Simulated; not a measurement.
# Relaxation around Rb on the Pt site in Rb₂PtF₆

Rb on the Pt site in Rb₂PtF₆, a crystal with space group P3̄m1: charge state −1, in a supercell of 54 atoms. The atoms were relaxed with PBEsol.

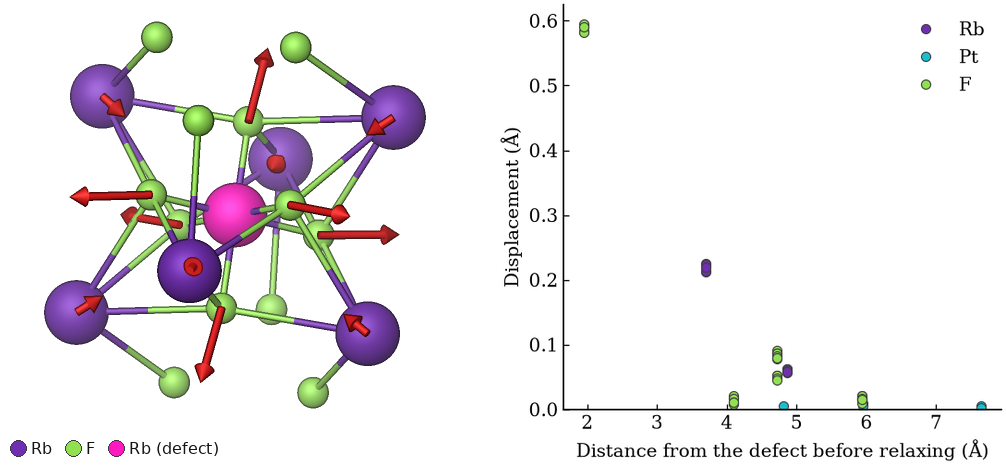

Left: the surroundings of the defect before relaxing, with arrows 3 times as long as the displacements. Right: how far each other atom moves.

The nearest neighbours of the Rb atom are six F. Their distance from it grows from 1.95 to 2.52 Å on average. The largest displacement of another atom is 0.60 Å; beyond 4.8 Å, half the shortest distance between a defect and its periodic image, no atom moves by more than 0.07 Å.

Run time: 2.4 min on 4 threads of Arm Neoverse V1, shared host (relaxation of atoms, PBEsol, Rb13Pt5F36, 54 atoms, charge -1, k-mesh 1×1×1, cutoff 420 eV).
